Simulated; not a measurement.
# Heat capacity of SnP from its phonons

SnP, cubic, space group Fm3̄m (No. 225); a = 5.513 Å. The phonons behind the curve were computed with PBEsol by density-functional perturbation theory on 4 × 4 × 4 wavevectors, at the computed lattice constants.

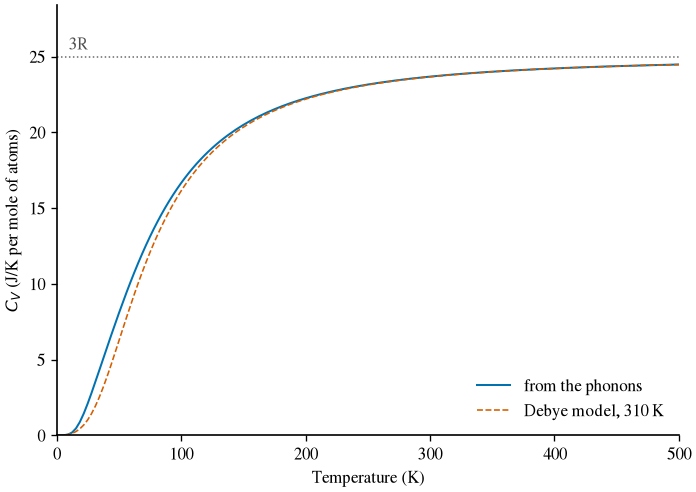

At 300 K the heat capacity is 23.7 J/K per mole of atoms, 95 % of the classical 3R = 24.9. It passes half of the classical value at 71 K. The highest phonon frequency is 254 cm⁻¹, which corresponds to 366 K: far below that temperature the stiffest modes are hardly excited. The dashed line is a Debye model with 310 K, taken from the second moment of the spectrum. It departs most near 44 K, where it is 1.9 J/K lower than the sum over the computed modes. All of this is harmonic, at constant volume.

The run says nothing on whether this crystal structure is the stable one.

Run time: 8.9 min on 4 threads of Arm Neoverse V1, shared host (DFPT phonons, PBEsol, SnP, 2 atoms, k-mesh 16×16×16, cutoff 420 eV, q-mesh 4×4×4).
